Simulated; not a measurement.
# H_Cs in CsH (Fm-3m): charge-transition levels and formation energies

Aim: at which Fermi levels does H_Cs in CsH (Fm-3m) change its charge? The model is a cell of 54 host atoms with 1 Cs taken out and 1 H put in.

Calculated with an electronic-structure code; place-levels on HSE06 runs: charge-transition levels and formation energies with image-charge correction and potential alignment at the atomic sites.

In doubt: a hybrid run on one k-point (in some of the runs), which bears on gaps, levels and energies.

### Step 1. The structure

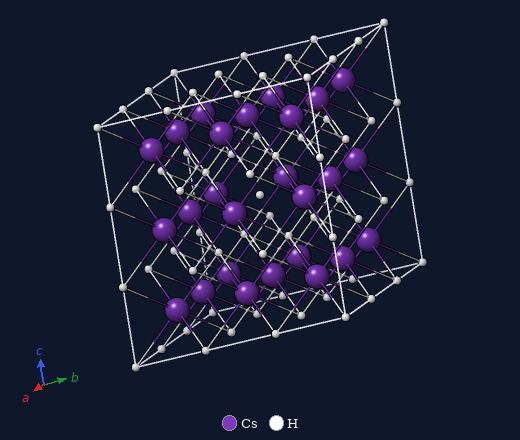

The starting structure, seen slightly off an axis (caesium purple, hydrogen white). Bonds to atoms that aren't drawn are left out. Some periodic images of atoms are drawn too.

The cell holds 54 atoms: 26 Cs and 28 H. Its edges and angles: a = 13.257 Å, b = 13.257 Å, c = 13.257 Å, α = 60.0°, β = 60.0°, γ = 60.0°. It derives from CsH (space group Fm-3m). Nearest the centre at fractional (0.667, 0.667, 0.333): H51 at 0.00 Å, H28 at 3.12 Å, H44 at 3.12 Å, H32 at 3.12 Å, H34 at 3.12 Å, H46 at 3.12 Å, H50 at 3.12 Å, Cs53 at 4.42 Å.

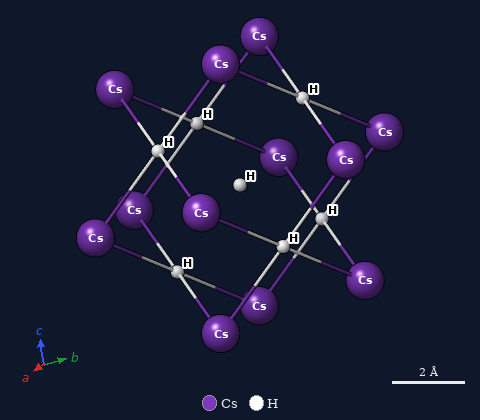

The atoms within 5 Å of the centre.

Structure file:

```xyz
54
Lattice="0.0000 9.3743 9.3743 9.3743 0.0000 9.3743 9.3743 9.3743 0.0000" Properties=species:S:1:pos:R:3 pbc="T T T"
Cs    0.0000    0.0000    0.0000
H     3.1248    3.1248    3.1248
Cs    3.1248    3.1248    0.0000
H     6.2495    6.2495    3.1248
Cs    6.2495    6.2495    0.0000
H     9.3743    9.3743    3.1248
Cs    3.1248    0.0000    3.1248
H     6.2495    3.1248    6.2495
Cs    6.2495    3.1248    3.1248
H     9.3743    6.2495    6.2495
Cs    9.3743    6.2495    3.1248
H    12.4991    9.3743    6.2495
Cs    6.2495    0.0000    6.2495
H     9.3743    3.1248    9.3743
Cs    9.3743    3.1248    6.2495
H    12.4991    6.2495    9.3743
Cs   12.4991    6.2495    6.2495
H    15.6238    9.3743    9.3743
Cs    0.0000    3.1248    3.1248
H     3.1248    6.2495    6.2495
Cs    3.1248    6.2495    3.1248
H     6.2495    9.3743    6.2495
Cs    6.2495    9.3743    3.1248
H     9.3743   12.4991    6.2495
Cs    3.1248    3.1248    6.2495
H     6.2495    6.2495    9.3743
Cs    6.2495    6.2495    6.2495
H     9.3743    9.3743    9.3743
Cs    9.3743    9.3743    6.2495
H    12.4991   12.4991    9.3743
Cs    6.2495    3.1248    9.3743
H     9.3743    6.2495   12.4991
Cs    9.3743    6.2495    9.3743
H    12.4991    9.3743   12.4991
Cs   12.4991    9.3743    9.3743
H    15.6238   12.4991   12.4991
Cs    0.0000    6.2495    6.2495
H     3.1248    9.3743    9.3743
Cs    3.1248    9.3743    6.2495
H     6.2495   12.4991    9.3743
Cs    6.2495   12.4991    6.2495
H     9.3743   15.6238    9.3743
Cs    3.1248    6.2495    9.3743
H     6.2495    9.3743   12.4991
Cs    6.2495    9.3743    9.3743
H     9.3743   12.4991   12.4991
Cs    9.3743   12.4991    9.3743
H    12.4991   15.6238   12.4991
Cs    6.2495    6.2495   12.4991
H     9.3743    9.3743   15.6238
H     9.3743    9.3743   12.4991
H    12.4991   12.4991   15.6238
Cs   12.4991   12.4991   12.4991
H    15.6238   15.6238   15.6238
```

The host's dielectric constants go in as inputs: 3.30 for the electrons alone, 9.67 with the ions, from a response run on this crystal (DFPT, PBEsol) at that run's own cell.

The cell's shortest repeat is 13.3 Å.

### Step 2. The runs of each charge state

Levels follow from differences of total energies between charge states.

The cell holds 2 electrons more than the neutral one, with a uniform background that keeps it neutral on the whole.

One of the inputs; charge, spin and start change from state to state.

qm2.ideal/input.yaml

```yaml
crystal:
  lattice:
    - [0.0, 3.12476527, 3.12476527]
    - [3.12476527, 0.0, 3.12476527]
    - [3.12476527, 3.12476527, 0.0]
  atoms:
    - { symbol: Cs, position: [0.0, 0.0, 0.0] }
    - { symbol: H, position: [0.5, 0.5, 0.5] }
  supercell: [3, 3, 3]
  defects: [{ substitution: { at: 50, symbol: H } }]
total_charge: -2
basis:
  ecutwfc: 420
  xc_grid: 2
hamiltonian:
  xc: pbesol
kpoints:
  mp_grid: { grid: [1, 1, 1] }
scf:
  occupations: { method: fermi_dirac, width: 0.01 }
  max_iter: 100
output:
  forces: true
  charged_corrections:
    epsilon: 3.3
    static_epsilon: 9.67
    defect_position: [0.666667, 0.666667, 0.333333]
  eigenvalues: true
checkpoint:
  write: "../qm2.ideal.run"
  compress: false
  write_wavefunctions: false
  write_every: 100000
```

On the command line:

```bash
> dft run input.yaml --threads 4 --pin off --max-ram 9420MiB --backend cpu --events-out ev --progress --plain --runs-dir out
```

Exact exchange opens the gap and lessens the self-interaction that spreads bound carriers; this run is a single point, since a relaxation would cost many times more.

The run of this state that the levels use, under HSE06:

qm2.hyb/input.yaml

```yaml
crystal:
  checkpoint: "../qm2.relax.run"
  host: checkpoint
total_charge: -2
basis:
  ecutwfc: 420
  xc_grid: 2
hamiltonian:
  xc: hse06
kpoints:
  mp_grid: { grid: [1, 1, 1] }
scf:
  occupations: { method: fixed }
  max_iter: 100
output:
  forces: true
  charged_corrections:
    epsilon: 3.3
    static_epsilon: 9.67
    defect_position: [0.666667, 0.666667, 0.333333]
  eigenvalues: true
  eigenstates: { localisation: true }
  populations: true
checkpoint:
  read: "../qm2.relax.run"
  write: "../qm2.hyb.run"
  compress: false
  write_wavefunctions: false
  write_every: 100000
```

First single points under PBEsol at the zone centre alone; times on 4 threads of Arm Neoverse V1, shared host:

```
charge  moment (μB)  occupations    outcome   time
    −2            0  fermi-dirac  converged  8.6 s
    −1            1  fermi-dirac  converged   21 s
     0            0  fermi-dirac  converged  7.4 s
```

Relaxations under PBEsol at the zone centre alone; times on 4 threads of Arm Neoverse V1, shared host:

```
charge  moment (μB)  occupations    outcome  steps  largest displacement against the far atoms (Å)     time
    −2            0        fixed  converged     12                                            1.37     63 s
    −1            1        fixed  converged     38                                            2.40  7.8 min
     0            0        fixed  converged     26                                            2.06  2.3 min
```

Single points under HSE06 at the zone centre alone; times on 4 threads of Arm Neoverse V1, shared host:

```
charge  moment (μB)  occupations    outcome     time
    −2            0        fixed  converged  1.7 min
    −1            1        fixed  converged  4.7 min
     0            0        fixed  converged  1.8 min
```

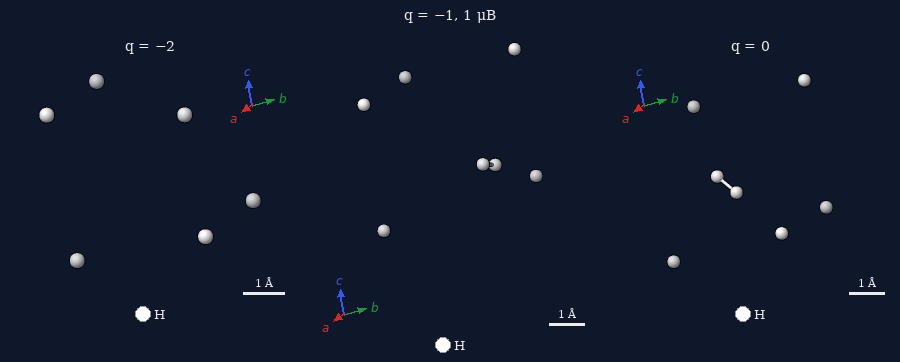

The structures near the centre after relaxation with PBEsol, by charge. Bonds to atoms that aren't drawn are left out.

Distances (Å) from H51 to the nearest atoms after relaxation with PBEsol:

```
charge  moment (μB)      1.       2.       3.       4.       5.      6.
    −2            0  H 2.58  Cs 3.07  Cs 3.12  Cs 3.15  Cs 3.22  H 3.71
    −1            1  H 0.78   H 1.99  Cs 3.01  Cs 3.40  Cs 3.46  H 3.74
     0            0  H 0.78   H 1.99  Cs 2.99  Cs 3.46  Cs 3.61  H 3.71
```

### Step 3. Placing the levels, PBEsol, the zone centre alone

levels.ideal.yaml

```yaml
host:
  run: host.ideal.run
states: [qm2.ideal.run, qm1_M1.ideal.run, q0.ideal.run]
chemical_potentials:
  Cs:
    energy: -5585.796162
    dataset: <sha256 of the dataset>
  H:
    energy: -15.609288
    dataset: "<sha256 of the dataset>"
```

On the command line:

```bash
> dft place-levels levels.ideal.yaml -- --threads 4 --pin off --max-ram 9420MiB
```

Numbers of over 12 decimals in the logs are rounded to 6 here.

What it wrote:

```text
(0/-1) 0.391 eV above the valence edge, 1.691 eV under the conduction edge; its two readings part by 0.005 eV
(-1/-2) 2.082 eV above the valence edge (+3.457 eV without the band-filling correction), 0.000 eV under the conduction edge; its two readings part by 0.002 eV
formation energy of charge 0: +5.226 eV with the Fermi level at the valence edge
formation energy of charge -1: +5.616 eV with the Fermi level at the valence edge
formation energy of charge -2: +7.698 eV with the Fermi level at the valence edge
  edges by pbesol, gap 2.082 eV; the host is sampled to repeats of 13.26 Å
[... the lines on each state left out ...]
```

Wall time 0.11 s (4 threads of Arm Neoverse V1, shared host).

Under PBEsol the gap is 2.08 eV, (0/−1) 0.39, (−1/−2) 2.08 (with band filling) eV.

### Step 4. place-levels, PBEsol, the zone centre alone

levels.relax.yaml is levels.ideal.yaml with these lines changed:

```diff
-  run: host.ideal.run
-states: [qm2.ideal.run, qm1_M1.ideal.run, q0.ideal.run]
+  run: host.relax.run
+states: [qm2.relax.run, qm1_M1.relax.run, q0.relax.run]
```

On the command line:

```bash
> dft place-levels levels.relax.yaml -- --threads 4 --pin off --max-ram 9420MiB
```

What it wrote:

```text
(0/-1) 2.029 eV above the valence edge, 0.053 eV under the conduction edge
(-1/-2) 2.414 eV above the valence edge, in the conduction band
formation energy of charge 0: +1.282 eV with the Fermi level at the valence edge
formation energy of charge -1: +3.311 eV with the Fermi level at the valence edge
formation energy of charge -2: +5.725 eV with the Fermi level at the valence edge
  edges by pbesol, gap 2.082 eV; the host is sampled to repeats of 13.26 Å
[... the lines on each state left out ...]
```

The job ended after 0.11 s (4 threads of Arm Neoverse V1, shared host).

Under PBEsol the gap is 2.08 eV, (0/−1) 2.03, (−1/−2) 2.41 (outside the gap) eV.

### Step 5. A changed set-up

In this try the input is made faulty on purpose, to show what that does.

A choice is tested by changing it alone.

levels.relax.try.yaml is levels.relax.yaml with these lines changed:

```diff
+epsilon: 1.0001
+static_epsilon: 1.0001
```

On the command line:

```bash
> dft place-levels levels.relax.try.yaml -- --threads 4 --pin off --max-ram 9420MiB
```

What it wrote:

```text
[...]
formation energy of charge 0: +1.282 eV with the Fermi level at the valence edge
formation energy of charge -1: +3.411 eV with the Fermi level at the valence edge
formation energy of charge -2: +7.782 eV with the Fermi level at the valence edge
  edges by pbesol, gap 2.082 eV; the host is sampled to repeats of 13.26 Å
[... the lines on each state left out ...]
```

Elapsed: 0.11 s, on 4 threads of Arm Neoverse V1, shared host.

The change: no screening of the image charge.

Levels in eV above the valence top; the changed ones are not the defect's:

```
           gap (eV)  (0/−1)  (−1/−2)
  changed      2.08    2.13     4.37
as set up      2.08    2.03     2.41
```

The largest shift is 1.96 eV, band-filling terms included.

### Step 6. place-levels, PBEsol, one point at (¼, ¼, ¼)

The energy is taken again at one point at (¼, ¼, ¼), on the same structure.

qm2.quarter/input.yaml, as its differences from qm2.hyb/input.yaml of step 2:

```diff
@@ -8,5 +8,5 @@
 hamiltonian:
-  xc: hse06
+  xc: pbesol
 kpoints:
-  mp_grid: { grid: [1, 1, 1] }
+  mp_grid: { grid: [1, 1, 1], shift: [0.25, 0.25, 0.25] }
 scf:
@@ -25,3 +25,3 @@
   read: "../qm2.relax.run"
-  write: "../qm2.hyb.run"
+  write: "../qm2.quarter.run"
   compress: false
```

Wall time 21 s (4 threads); peak memory 2 GiB; 80 s of CPU time.

levels.quarter.yaml

```yaml
host:
  run: host.quarter.run
states: [qm2.quarter.run, qm1_M1.quarter.run, q0.quarter.run]
geometry_from:
  qm2.quarter.run: qm2.relax.run
  qm1_M1.quarter.run: qm1_M1.relax.run
  q0.quarter.run: q0.relax.run
chemical_potentials:
  Cs:
    energy: -5585.796162
    dataset: <sha256 of the dataset>
  H:
    energy: -15.609288
    dataset: "<sha256 of the dataset>"
```

On the command line:

```bash
> dft place-levels levels.quarter.yaml -- --threads 4 --pin off --max-ram 9420MiB
```

What it wrote:

```text
(0/-1) 2.063 eV above the valence edge, 0.007 eV under the conduction edge
(-1/-2) 2.362 eV above the valence edge, in the conduction band
formation energy of charge 0: +1.219 eV with the Fermi level at the valence edge
formation energy of charge -1: +3.281 eV with the Fermi level at the valence edge
formation energy of charge -2: +5.644 eV with the Fermi level at the valence edge
  edges by pbesol, gap 2.070 eV; the host is sampled to repeats of 13.26 Å
[... the lines on each state left out ...]
```

It took 0.19 s on 4 threads.

Under PBEsol the gap is 2.07 eV, (0/−1) 2.06, (−1/−2) 2.36 (outside the gap) eV.

### Step 7. place-levels, PBEsol, a 2×2×2 shifted mesh

The energy is taken again at a 2×2×2 shifted mesh, on the same structure.

qm2.mesh/input.yaml

```yaml
crystal:
  checkpoint: "../qm2.relax.run"
  host: checkpoint
total_charge: -2
basis:
  ecutwfc: 420
  xc_grid: 2
hamiltonian:
  xc: pbesol
kpoints:
  mp_grid: { grid: [2, 2, 2], shift: [0.5, 0.5, 0.5] }
scf:
  occupations: { method: fixed }
  max_iter: 100
output:
  forces: true
  charged_corrections:
    epsilon: 3.3
    static_epsilon: 9.67
    defect_position: [0.666667, 0.666667, 0.333333]
  eigenvalues: true
checkpoint:
  read: "../qm2.relax.run"
  write: "../qm2.mesh.run"
  compress: false
  write_wavefunctions: false
  write_every: 100000
```

Run time: 74 s. Hardware: 4 threads; peak memory 5.2 GiB.

levels.mesh.yaml

```yaml
host:
  run: host.mesh.run
states: [qm2.mesh.run, qm1_M1.mesh.run, q0.mesh.run]
geometry_from:
  qm2.mesh.run: qm2.relax.run
  qm1_M1.mesh.run: qm1_M1.relax.run
  q0.mesh.run: q0.relax.run
chemical_potentials:
  Cs:
    energy: -5585.796162
    dataset: <sha256 of the dataset>
  H:
    energy: -15.609288
    dataset: "<sha256 of the dataset>"
```

On the command line:

```bash
> dft place-levels levels.mesh.yaml -- --threads 4 --pin off --max-ram 9420MiB
```

What it wrote:

```text
[...]
formation energy of charge 0: +1.189 eV with the Fermi level at the valence edge
formation energy of charge -1: +3.267 eV with the Fermi level at the valence edge
formation energy of charge -2: +5.604 eV with the Fermi level at the valence edge
  edges by pbesol, gap 2.062 eV; the host is sampled to repeats of 26.51 Å
[... the lines on each state left out ...]
```

The job ended after 0.19 s (4 threads).

Under PBEsol the gap is 2.06 eV, (0/−1) 2.08 (outside the gap) (with band filling), (−1/−2) 2.34 (outside the gap) (with band filling) eV; the stage before (PBEsol, at other k-points) gave a gap of 2.07 eV and levels within 0.03 eV of these.

### Step 8. place-levels, PBEsol, a 2×2×2 Γ-centred mesh

The energy is taken again at a 2×2×2 Γ-centred mesh, on the same structure.

qm2.mesh0/input.yaml, as its differences from qm2.mesh/input.yaml of step 7:

```diff
@@ -10,3 +10,3 @@
 kpoints:
-  mp_grid: { grid: [2, 2, 2], shift: [0.5, 0.5, 0.5] }
+  mp_grid: { grid: [2, 2, 2] }
 scf:
@@ -23,3 +23,3 @@
   read: "../qm2.relax.run"
-  write: "../qm2.mesh.run"
+  write: "../qm2.mesh0.run"
   compress: false
```

The job ended after 78 s (4 threads; peak memory 7.2 GiB; 5.1 min of CPU time).

levels.mesh0.yaml

```yaml
host:
  run: host.mesh0.run
states: [qm2.mesh0.run, qm1_M1.mesh0.run, q0.mesh0.run]
geometry_from:
  qm2.mesh0.run: qm2.relax.run
  qm1_M1.mesh0.run: qm1_M1.relax.run
  q0.mesh0.run: q0.relax.run
chemical_potentials:
  Cs:
    energy: -5585.796162
    dataset: <sha256 of the dataset>
  H:
    energy: -15.609288
    dataset: "<sha256 of the dataset>"
```

On the command line:

```bash
> dft place-levels levels.mesh0.yaml -- --threads 4 --pin off --max-ram 9420MiB
```

What it wrote:

```text
[...]
formation energy of charge 0: +1.188 eV with the Fermi level at the valence edge
formation energy of charge -1: +3.283 eV with the Fermi level at the valence edge
formation energy of charge -2: +5.603 eV with the Fermi level at the valence edge
  edges by pbesol, gap 2.062 eV; the host is sampled to repeats of 26.51 Å
[... the lines on each state left out ...]
```

It took 0.19 s on 4 threads.

Under PBEsol the gap is 2.06 eV, (0/−1) 2.09 (outside the gap) (with band filling), (−1/−2) 2.32 (outside the gap) (with band filling) eV; the stage before (PBEsol, at other k-points) gave a gap of 2.06 eV and levels within 0.02 eV of these.

### Step 9. What a wrong or other choice does

In this try the input is made faulty on purpose, to show what that does.

Another version of the file is tried.

levels.mesh0.try.yaml is levels.mesh0.yaml with these lines changed:

```diff
-  run: host.mesh0.run
+  run: qm2.mesh0.run
```

On the command line:

```bash
> dft place-levels levels.mesh0.try.yaml -- --threads 4 --pin off --max-ram 9420MiB
```

What it wrote:

```text
Error: host (qm2.mesh0.run): the run's cell bears a charge of -2 e: a host is neutral
```

The job ended after 0.06 s (4 threads of Arm Neoverse V1, shared host).

The change: a defect cell named as host.

No levels were formed: the file was rejected.

(Part 1 of 2 ends here.)

[Logs are printed without paths, hosts, clocks, repeated set-up lines and the standing remarks that a program may print on its own settings, such as how far it seeks lower states.]

[Hosts, paths, dates, database ids (printed as entryN), source tags and the programs' standing remarks are cut or masked in the printed files.]

[Where a table of states has a column of steps, it counts the stored structures, which are thinned; the runs took as many ionic steps or more.]

[A defect's name tells the site on which it was built; relaxed atoms can leave that site.]

[For some hosts the program warned that the k-mesh of the response run may be too coarse for force constants and the static dielectric constant; such warnings are not shown here.]
